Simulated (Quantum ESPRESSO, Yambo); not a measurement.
A series of runs on SnO2 (Cassiterite).

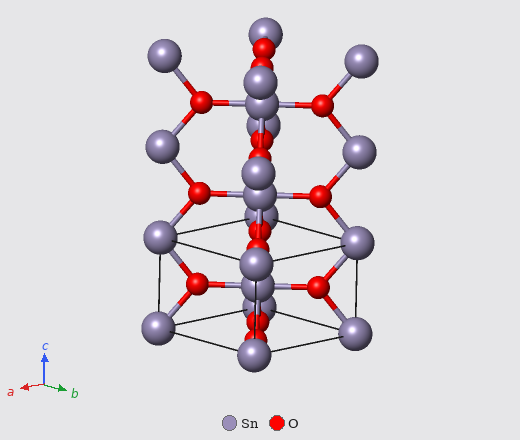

The structure (tin purple, oxygen red). 1×1×3 cells are drawn. Some periodic images of atoms are drawn too.

```xyz
6
Lattice="4.7380 0.0000 0.0000 0.0000 4.7380 0.0000 0.0000 0.0000 3.1865" Properties=species:S:1:pos:R:3 pbc="T T T"
Sn    0.0000    0.0000    0.0000
Sn    2.3690    2.3690    1.5933
O     1.4550    1.4550    0.0000
O     0.9140    3.8240    1.5933
O     3.2830    3.2830    0.0000
O     3.8240    0.9140    1.5933
```

The cell and positions come from the Crystallography Open Database and are kept as given unless a step says otherwise.

G0W0 on PBE (4×4×4 mesh, Godby-Needs plasmon pole) with the screening cutoff raised and the other setting held. Program: Yambo 5.3.0.

```
                             run  1000 × cutoff^(−3/2) (eV^(−3/2))  G0W0 gap (eV)
109 bands, screening to 306.1 eV                            0.1867          2.801
109 bands, screening to 197.3 eV                            0.3608          2.782
 109 bands, screening to 95.2 eV                             1.077          2.723
 109 bands, screening to 61.2 eV                             2.089          2.670
```

Fit the values against 1000 × cutoff^(−3/2) by a straight line and predict the withheld run, 109 bands, screening to 244.9 eV (1000 × cutoff^(−3/2) = 0.2609). How good is the prediction?

Least squares: the means are x = 0.9282 and y = 2.744 eV; Σ(x − x̄)(y − ȳ) = -0.1519 and Σ(x − x̄)² = 2.24, so the slope is -0.06781.

G0W0: 2.807 −0.0678 x eV, with an r.m.s. residual of 0.007 eV. It predicts 2.789 eV; the run gave 2.793 eV, a miss of +0.004 eV, 3 % of the range of the series. The prediction is good.

With all rows in place the slope between neighbours lies between -0.117 and -0.05219, so the series is no line and its intercept is not to be trusted; the two rows nearest to it give 2.818 eV.

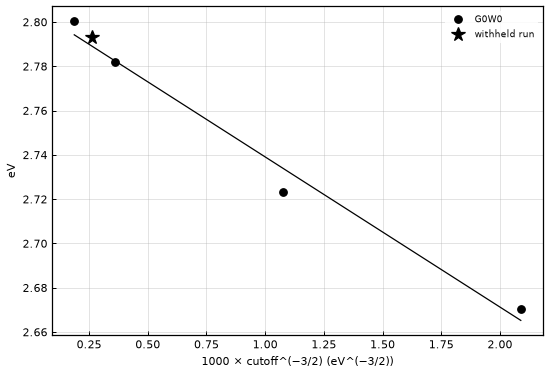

The fit and the withheld run.

Bands and cutoff are coupled, so one setting never gives the basis limit.

Limits: not at the basis limit; no spin-orbit coupling; coarse k mesh.

Wall times in the study that this comes from, which may hold more runs than are used here (PBE, SnO2, 6 atoms, cutoff 84 Ry), on shared hosts:

| program | run | k-mesh | bands | hardware | wall time |
| --- | --- | --- | --- | --- | --- |
| Quantum ESPRESSO's pw.x | SCF | 4×4×6 | – | 8 MPI ranks of Arm Neoverse V2 | 20 s |
| Quantum ESPRESSO's pw.x | states at fixed density | 4×4×4 | 332 | 8 MPI ranks of Arm Neoverse V2 | 92 s |

Each time is that of one step. Some steps read the files of earlier runs, which need not all be listed here.

[Paths, hosts, dates, memory and timing lines, banners, echoed tables and standing remarks are left out of the program output.]

[Logs are printed without paths, hosts, clocks, repeated set-up lines and the standing remarks that a program may print on its own settings, such as how far it seeks lower states.]

[Runs of the session that timed out or met a known fault of the program may be left out.]

[Hosts, paths, dates, database ids (printed as entryN), source tags and the programs' standing remarks are cut or masked in the printed files.]

[This study's Quantum ESPRESSO runs used version 7.5.]
